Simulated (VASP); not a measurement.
# Sb₂Se₃: electron bands by LDA and TB-mBJ

Antimonselite (Sb₂Se₃) in the orthorhombic space group Pnma; a = 11.552 Å, b = 3.958 Å and c = 11.195 Å. The same cell and path were run with LDA and TB-mBJ in VASP. Each set has its zero at its own valence-band top.

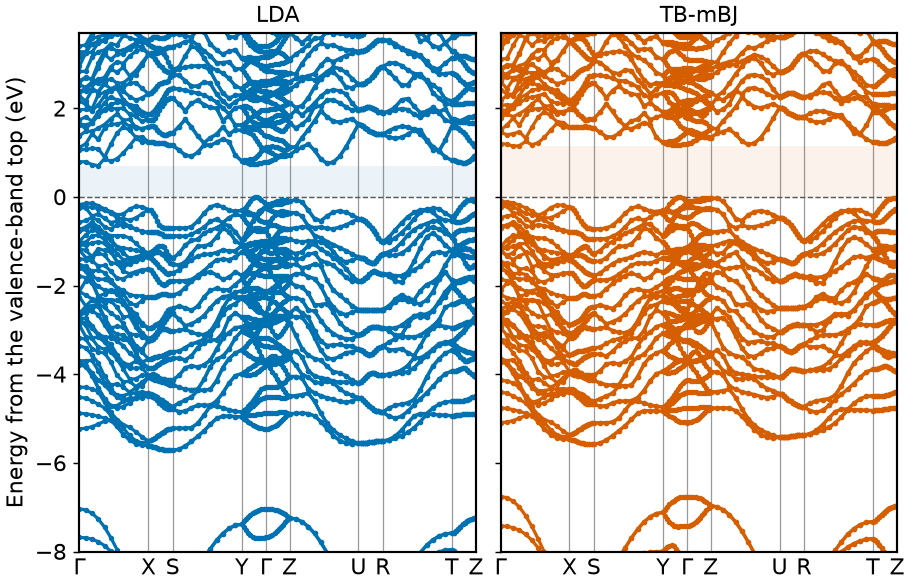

| functional | gap on the path (eV) | smallest vertical gap (eV) | valence top | conduction bottom |
| --- | --- | --- | --- | --- |
| LDA | 0.71 | 0.75 | between Γ and Y (about 36 % of the way from Γ) | between Γ and X (about 27 % of the way from Γ) |
| TB-mBJ | 1.15 | 1.17 | between Γ and Y (about 36 % of the way from Γ) | between Γ and X (about 18 % of the way from Γ) |

TB-mBJ gives the widest gap on this path, 1.15 eV, and LDA the narrowest, 0.71 eV: 0.44 eV apart. The place of a band edge changes with the functional, as the table shows. No spin–orbit coupling is included, which for Sb changes the bands noticeably.

Unless a measurement is named, the values are calculated.

Measured cost of the runs behind these results (VASP, SCF and bands, Sb2Se3, 20 atoms, k-mesh 2×6×2, cutoff 400 eV), all on 8 MPI ranks of Intel Xeon 6975P-C (Granite Rapids), shared host:

| level | wall time |
| --- | --- |
| LDA | 4.5 min |
| TB-mBJ | 4.7 min |
